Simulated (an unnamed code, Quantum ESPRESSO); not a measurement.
# GaN: band edges in two programs

Wanted: the same band-edge quantities of GaN from two programs at one cell.

Program: Quantum ESPRESSO 7.5 and the unnamed code. Level of theory: DFT LDA, scalar-relativistic, plane waves, PseudoDojo norm-conserving pseudopotentials. Results are calculated unless marked as measured.

### 1. The structure

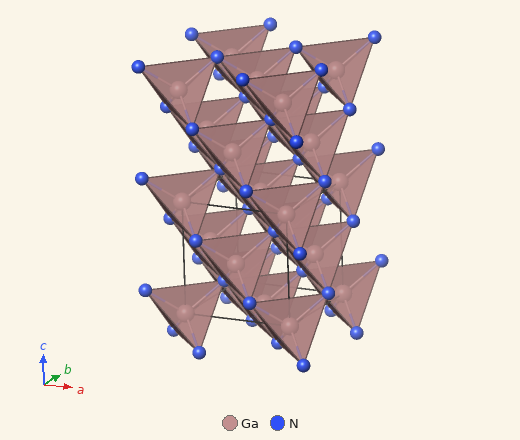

Start, viewed slightly off an axis; gallium pink, nitrogen blue. 1×1×2 cells are drawn. This picture shows the conventional cell, with its axes. Some periodic images of atoms are drawn too.

### 2. Ground state, Quantum ESPRESSO

The self-consistent density of the unstrained cell, on which its band runs build.

The input, scf.in:

```
&CONTROL
  calculation = 'scf'
  prefix      = 'x'
  outdir      = './tmp'
  pseudo_dir  = './pseudo'
  tprnfor     = .true.
  tstress     = .true.
/
&SYSTEM
  ibrav       = 0
  nat         = 2
  ntyp        = 2
  ecutwfc     = 84.0
  occupations = 'fixed'
  nbnd        = 11
/
&ELECTRONS
  conv_thr         = 1.0d-12
  mixing_beta      = 0.7
  electron_maxstep = 100
/
ATOMIC_SPECIES
 Ga     69.7230  Ga.upf
 N      14.0070  N.upf
CELL_PARAMETERS angstrom
     0.000000000    2.226519994    2.226519994
     2.226519994    0.000000000    2.226519994
     2.226519994    2.226519994    0.000000000
ATOMIC_POSITIONS crystal
 Ga     0.000000000   0.000000000   0.000000000
 N      0.750000000   0.750000000   0.750000000
K_POINTS automatic
 10 10 10 0 0 0
```

On the command line:

```sh
OMP_NUM_THREADS=1 mpirun -n 4 pw.x -nk 4 -in scf.in > scf.out
```

The program printed:

```text
Program PWSCF v.7.5

     This program is part of the open-source Quantum ESPRESSO suite
     for quantum simulation of materials; please cite
         "P. Giannozzi et al., J. Phys.:Condens. Matter 21 395502 (2009);
         "P. Giannozzi et al., J. Phys.:Condens. Matter 29 465901 (2017);
         "P. Giannozzi et al., J. Chem. Phys. 152 154105 (2020);
     in publications or presentations arising from this work. More details at

     Message from routine setup:
     using ibrav=0 with symmetry is DISCOURAGED, use correct ibrav instead

     G-vector sticks info
     --------------------
     sticks:   dense  smooth     PW     G-vecs:    dense   smooth      PW
     Sum         823     823    253                15473    15473    2685

     Using Slab Decomposition

     bravais-lattice index     =            0
     lattice parameter (alat)  =       5.9503  a.u.
     unit-cell volume          =     148.9726 (a.u.)^3
     number of atoms/cell      =            2
     number of atomic types    =            2
     number of electrons       =        18.00
     number of Kohn-Sham states=           11
     kinetic-energy cutoff     =      84.0000  Ry
     charge density cutoff     =     336.0000  Ry
     scf convergence threshold =      1.0E-12
     mixing beta               =       0.7000
     number of iterations used =            8  plain     mixing
     Exchange-correlation= SLA  PW   NOGX NOGC
                           (   1   4   0   0   0   0   0)

     celldm(1)=   5.950322  celldm(2)=   0.000000  celldm(3)=   0.000000
     celldm(4)=   0.000000  celldm(5)=   0.000000  celldm(6)=   0.000000

     crystal axes: (cart. coord. in units of alat)
               a(1) = (   0.000000   0.707107   0.707107 )
               a(2) = (   0.707107   0.000000   0.707107 )
               a(3) = (   0.707107   0.707107   0.000000 )

     reciprocal axes: (cart. coord. in units 2 pi/alat)
               b(1) = ( -0.707107  0.707107  0.707107 )
               b(2) = (  0.707107 -0.707107  0.707107 )
               b(3) = (  0.707107  0.707107 -0.707107 )

     PseudoPot. # 1 for Ga read from file:
     ./pseudo/Ga.upf
     Pseudo is Norm-conserving + core correction, Zval = 13.0
     Using radial grid of 1858 points,  6 beta functions with:
                l(1) =   0
                l(2) =   0
                l(3) =   1
                l(4) =   1
                l(5) =   2
                l(6) =   2

     PseudoPot. # 2 for N  read from file:
     ./pseudo/N.upf
     Pseudo is Norm-conserving + core correction, Zval =  5.0
     Using radial grid of 1058 points,  4 beta functions with:
                l(1) =   0
                l(2) =   0
                l(3) =   1
                l(4) =   1

     atomic species   valence    mass     pseudopotential
     Ga               13.00    69.72300     Ga( 1.00)
     N                 5.00    14.00700     N ( 1.00)

     24 Sym. Ops. (no inversion) found

   Cartesian axes

     site n.     atom                  positions (alat units)
         1        Ga     tau(   1) = (   0.0000000   0.0000000   0.0000000  )
         2        N      tau(   2) = (   1.0606602   1.0606602   1.0606602  )

     number of k points=    47
                       cart. coord. in units 2pi/alat
        k(    1) = (   0.0000000   0.0000000   0.0000000), wk =   0.0020000
        k(    2) = (   0.0707107   0.0707107  -0.0707107), wk =   0.0160000
        k(    3) = (   0.1414214   0.1414214  -0.1414214), wk =   0.0160000
        k(    4) = (   0.2121320   0.2121320  -0.2121320), wk =   0.0160000
        k(    5) = (   0.2828427   0.2828427  -0.2828427), wk =   0.0160000
        k(    6) = (  -0.3535534  -0.3535534   0.3535534), wk =   0.0080000
        k(    7) = (   0.1414214  -0.0000000   0.0000000), wk =   0.0120000
        k(    8) = (   0.2121320   0.0707107  -0.0707107), wk =   0.0480000
        k(    9) = (   0.2828427   0.1414214  -0.1414214), wk =   0.0480000
        k(   10) = (   0.3535534   0.2121320  -0.2121320), wk =   0.0480000
        k(   11) = (  -0.2828427  -0.4242641   0.4242641), wk =   0.0480000
        k(   12) = (  -0.2121320  -0.3535534   0.3535534), wk =   0.0480000
        k(   13) = (  -0.1414214  -0.2828427   0.2828427), wk =   0.0480000
        k(   14) = (  -0.0707107  -0.2121320   0.2121320), wk =   0.0480000
        k(   15) = (   0.0000000  -0.1414214   0.1414214), wk =   0.0240000
        k(   16) = (   0.2828427  -0.0000000   0.0000000), wk =   0.0120000
[...]
k(   40) = (   0.0000000  -0.2828427   0.4242641), wk =   0.0480000
        k(   41) = (  -0.1414214  -0.5656854   0.7071068), wk =   0.0480000
        k(   42) = (  -0.0707107  -0.4949747   0.6363961), wk =   0.0960000
        k(   43) = (   0.0000000  -0.4242641   0.5656854), wk =   0.0480000
        k(   44) = (  -0.7071068   0.1414214   0.0000000), wk =   0.0240000
        k(   45) = (  -0.1414214  -0.4242641   0.7071068), wk =   0.0480000
        k(   46) = (  -0.0707107  -0.3535534   0.6363961), wk =   0.0480000
        k(   47) = (  -0.7071068   0.2828427   0.0000000), wk =   0.0240000

     Dense  grid:    15473 G-vectors     FFT dimensions: (  36,  36,  36)

     Initial potential from superposition of free atoms

     starting charge      17.9979, renormalised to      18.0000
     Starting wfcs are   13 randomized atomic wfcs

     per-process dynamical memory:    16.1 Mb

     Self-consistent Calculation

     iteration #  1     ecut=    84.00 Ry     beta= 0.70
     Davidson diagonalization with overlap
     ethr =  1.00E-02,  avg # of iterations =  3.1

     total energy              =    -173.31111356 Ry
     estimated scf accuracy    <       0.50891091 Ry

     iteration #  2     ecut=    84.00 Ry     beta= 0.70
     Davidson diagonalization with overlap
     ethr =  2.83E-03,  avg # of iterations =  2.5

     total energy              =    -173.46553442 Ry
     estimated scf accuracy    <       0.47664630 Ry

     iteration #  3     ecut=    84.00 Ry     beta= 0.70
     Davidson diagonalization with overlap
     ethr =  2.65E-03,  avg # of iterations =  2.0

     negative rho (up, down):  5.500E-07 0.000E+00

     total energy              =    -173.54652770 Ry
     estimated scf accuracy    <       0.00352639 Ry

     iteration #  4     ecut=    84.00 Ry     beta= 0.70
     Davidson diagonalization with overlap
     ethr =  1.96E-05,  avg # of iterations =  5.2

     total energy              =    -173.54898273 Ry
     estimated scf accuracy    <       0.00611024 Ry

     iteration #  5     ecut=    84.00 Ry     beta= 0.70
     Davidson diagonalization with overlap
[...]
iteration # 12     ecut=    84.00 Ry     beta= 0.70
     Davidson diagonalization with overlap
     ethr =  2.68E-12,  avg # of iterations =  3.3

     total energy              =    -173.54946359 Ry
     estimated scf accuracy    <          3.2E-10 Ry

     iteration # 13     ecut=    84.00 Ry     beta= 0.70
     Davidson diagonalization with overlap
     ethr =  1.77E-12,  avg # of iterations =  2.0

     total energy              =    -173.54946359 Ry
     estimated scf accuracy    <          1.5E-11 Ry

     iteration # 14     ecut=    84.00 Ry     beta= 0.70
     Davidson diagonalization with overlap
     ethr =  1.00E-13,  avg # of iterations =  2.2

     End of self-consistent calculation

          k = 0.0000 0.0000 0.0000 (  1917 PWs)   bands (ev):

    -5.2860  -2.8733  -2.8733  -2.8733  -2.5254  -2.5254  10.8148  10.8148
    10.8148  12.8241  21.2004

          k = 0.0707 0.0707-0.0707 (  1940 PWs)   bands (ev):

    -5.1680  -2.8585  -2.8585  -2.8335  -2.5269  -2.5269   9.7409  10.7018
    10.7018  13.6299  20.6958

          k = 0.1414 0.1414-0.1414 (  1937 PWs)   bands (ev):

    -4.8733  -2.8241  -2.8241  -2.6600  -2.5257  -2.5257   7.8785  10.4245
    10.4245  14.6873  19.9106

          k = 0.2121 0.2121-0.2121 (  1934 PWs)   bands (ev):

    -4.5707  -2.7938  -2.7938  -2.5108  -2.5108  -2.2192   5.9139  10.1116
    10.1116  15.3520  19.5432

          k = 0.2828 0.2828-0.2828 (  1937 PWs)   bands (ev):

    -4.4016  -2.7810  -2.7810  -2.4861  -2.4861  -1.5230   4.2259   9.8777
     9.8777  15.5905  19.5556

          k =-0.3536-0.3536 0.3536 (  1916 PWs)   bands (ev):

    -4.3554  -2.7788  -2.7788  -2.4737  -2.4737  -1.0980   3.4655   9.7921
     9.7921  15.6300  19.6074

          k = 0.1414-0.0000 0.0000 (  1941 PWs)   bands (ev):

    -5.1292  -2.8452  -2.8452  -2.8375  -2.5366  -2.5174   9.7686  10.4801
    10.4801  13.8892  20.3524

          k = 0.2121 0.0707-0.0707 (  1945 PWs)   bands (ev):

    -4.8949  -2.8236  -2.8096  -2.7199  -2.5335  -2.5095   8.3995  10.1255
    10.2524  14.7916  19.6720

          k = 0.2828 0.1414-0.1414 (  1944 PWs)   bands (ev):

    -4.6005  -2.7960  -2.7746  -2.5798  -2.4957  -2.3071   6.5764   9.7908
     9.9061  15.6009  19.2961

          k = 0.3536 0.2121-0.2121 (  1935 PWs)   bands (ev):

    -4.4046  -2.7806  -2.7578  -2.5394  -2.4774  -1.6705   4.8258   9.5111
     9.5922  16.0429  19.1092

          k =-0.2828-0.4243 0.4243 (  1942 PWs)   bands (ev):

    -4.3321  -2.7772  -2.7555  -2.5047  -2.4727  -1.0705   3.7033   9.2066
     9.5860  16.2075  18.9689

          k =-0.2121-0.3536 0.3536 (  1941 PWs)   bands (ev):

    -4.3461  -2.7761  -2.7594  -2.4932  -2.4931  -1.2172   3.9595   9.0831
     9.7697  16.2249  19.0309

          k =-0.1414-0.2828 0.2828 (  1931 PWs)   bands (ev):

    -4.4566  -2.7795  -2.7727  -2.5255  -2.5094  -1.8998   5.3732   9.1870
    10.0873  16.0223  19.2865

          k =-0.0707-0.2121 0.2121 (  1940 PWs)   bands (ev):

    -4.6971  -2.8037  -2.7978  -2.5660  -2.5428  -2.4226   7.1685   9.5298
    10.4363  15.4056  19.6332

          k = 0.0000-0.1414 0.1414 (  1945 PWs)   bands (ev):

    -4.9912  -2.8407  -2.8298  -2.7553  -2.5386  -2.5140   8.7904  10.1094
    10.6812  14.4328  20.1594

          k = 0.2828-0.0000 0.0000 (  1956 PWs)   bands (ev):

    -4.7471  -2.7684  -2.7684  -2.7203  -2.4979  -2.4966   8.1870   9.6874
     9.6874  15.2295  18.8534

          k = 0.3536 0.0707-0.0707 (  1946 PWs)   bands (ev):

[...]
k = 0.4243 0.1414-0.1414 (  1936 PWs)   bands (ev):

[...]
k =-0.2121-0.4950 0.4950 (  1940 PWs)   bands (ev):

[...]
k =-0.1414-0.4243 0.4243 (  1941 PWs)   bands (ev):

[...]
k =-0.0707-0.3536 0.3536 (  1940 PWs)   bands (ev):

[...]
k = 0.0000-0.2828 0.2828 (  1939 PWs)   bands (ev):

[...]
k = 0.4243 0.0000-0.0000 (  1956 PWs)   bands (ev):

[...]
k = 0.4950 0.0707-0.0707 (  1945 PWs)   bands (ev):

[...]
k =-0.1414-0.5657 0.5657 (  1934 PWs)   bands (ev):

[...]
k =-0.0707-0.4950 0.4950 (  1930 PWs)   bands (ev):

[...]
k =-0.0000-0.4243 0.4243 (  1933 PWs)   bands (ev):

[...]
k = 0.5657-0.0000 0.0000 (  1944 PWs)   bands (ev):

[...]
k =-0.0707-0.6364 0.6364 (  1940 PWs)   bands (ev):

[...]
k = 0.0000-0.5657 0.5657 (  1930 PWs)   bands (ev):

[...]
k =-0.7071 0.0000 0.0000 (  1964 PWs)   bands (ev):

[...]
k = 0.2828 0.1414 0.0000 (  1943 PWs)   bands (ev):

[...]
k = 0.3536 0.2121-0.0707 (  1935 PWs)   bands (ev):

[...]
k =-0.2828-0.4243 0.5657 (  1931 PWs)   bands (ev):

[...]
k =-0.2121-0.3536 0.4950 (  1936 PWs)   bands (ev):

[...]
k = 0.4243 0.1414-0.0000 (  1938 PWs)   bands (ev):

[...]
k =-0.2121-0.4950 0.6364 (  1936 PWs)   bands (ev):

[...]
k =-0.1414-0.4243 0.5657 (  1940 PWs)   bands (ev):

[...]
k =-0.0707-0.3536 0.4950 (  1932 PWs)   bands (ev):

[...]
k = 0.0000-0.2828 0.4243 (  1936 PWs)   bands (ev):

    -4.3091  -2.7537  -2.7061  -2.5768  -2.5044  -1.3549   5.3653   7.4246
     9.3529  17.3884  18.3990

          k =-0.1414-0.5657 0.7071 (  1945 PWs)   bands (ev):

    -4.2250  -2.7492  -2.6312  -2.5708  -2.4597  -0.9647   5.0888   7.7433
     8.0636  15.3071  18.2103

          k =-0.0707-0.4950 0.6364 (  1932 PWs)   bands (ev):

    -4.1978  -2.7442  -2.6404  -2.5528  -2.4761  -0.5021   4.7638   6.8736
     7.9687  15.9016  18.7402

          k = 0.0000-0.4243 0.5657 (  1921 PWs)   bands (ev):

    -4.2022  -2.7446  -2.6481  -2.5523  -2.5031  -0.4253   4.7840   6.3222
     8.3150  16.6658  18.9518

          k =-0.7071 0.1414 0.0000 (  1948 PWs)   bands (ev):

    -4.1897  -2.7683  -2.5937  -2.5388  -2.4579  -0.4944   4.5824   7.5751
     7.6159  14.9682  18.1221

          k =-0.1414-0.4243 0.7071 (  1928 PWs)   bands (ev):

    -4.2142  -2.7256  -2.6865  -2.5497  -2.4956  -0.6384   4.9095   6.8878
     8.0480  16.9325  18.9450

          k =-0.0707-0.3536 0.6364 (  1932 PWs)   bands (ev):

    -4.1968  -2.7299  -2.6754  -2.5317  -2.5091  -0.3866   4.7932   6.6287
     7.7321  17.1305  19.0823

          k =-0.7071 0.2828 0.0000 (  1922 PWs)   bands (ev):

    -4.1860  -2.7267  -2.6708  -2.5278  -2.4963  -0.3140   4.8451   7.0295
     7.0400  16.6392  19.2002

     highest occupied, lowest unoccupied level (ev):    10.8148   12.8241

!    total energy              =    -173.54946359 Ry
     estimated scf accuracy    <          4.8E-13 Ry

     The total energy is the sum of the following terms:
     one-electron contribution =     -50.92797124 Ry
     hartree contribution      =      42.84189729 Ry
     xc contribution           =     -47.37523179 Ry
     ewald contribution        =    -118.08815785 Ry

     convergence has been achieved in  14 iterations

     Forces acting on atoms (cartesian axes, Ry/au):

     atom    1 type  1   force =    -0.00000000   -0.00000000   -0.00000000
     atom    2 type  2   force =    -0.00000000    0.00000000    0.00000000

     Total force =     0.000000     Total SCF correction =     0.000000

     Computing stress (Cartesian axis) and pressure

          total   stress  (Ry/bohr**3)                   (kbar)     P=       -0.06
  -0.00000042   0.00000000   0.00000000           -0.06        0.00        0.00
   0.00000000  -0.00000042   0.00000000            0.00       -0.06        0.00
   0.00000000   0.00000000  -0.00000042            0.00        0.00       -0.06

     Writing all to output data dir ./tmp/x.save/ :
     XML data file, charge density, pseudopotentials, collected wavefunctions

   JOB DONE.
```

Wall time 7.1 s (4 MPI ranks of Arm Neoverse V1, shared host); peak memory 0.08 GiB; 28 s of CPU time.

Numbers from this step:

```
free energy                  : -2361.2607 eV
energy per atom              : -1180.6304 eV
volume per atom              : 11.04 Å³
pressure                     : -0.006000 GPa
gap on the ground-state mesh : 2.009 eV
```

At this level the gap is 2.01 eV on the k-mesh of the self-consistent run, which can miss the band edges.

(Part 1 of 4 ends here.)

[Launcher and loader lines and one remark on files are left out of these logs.]

[Logs are printed without paths, hosts, clocks, repeated set-up lines and the standing remarks that a program may print on its own settings, such as how far it seeks lower states.]

[Hosts, paths, dates, database ids (printed as entryN), source tags and the programs' standing remarks are cut or masked in the printed files.]
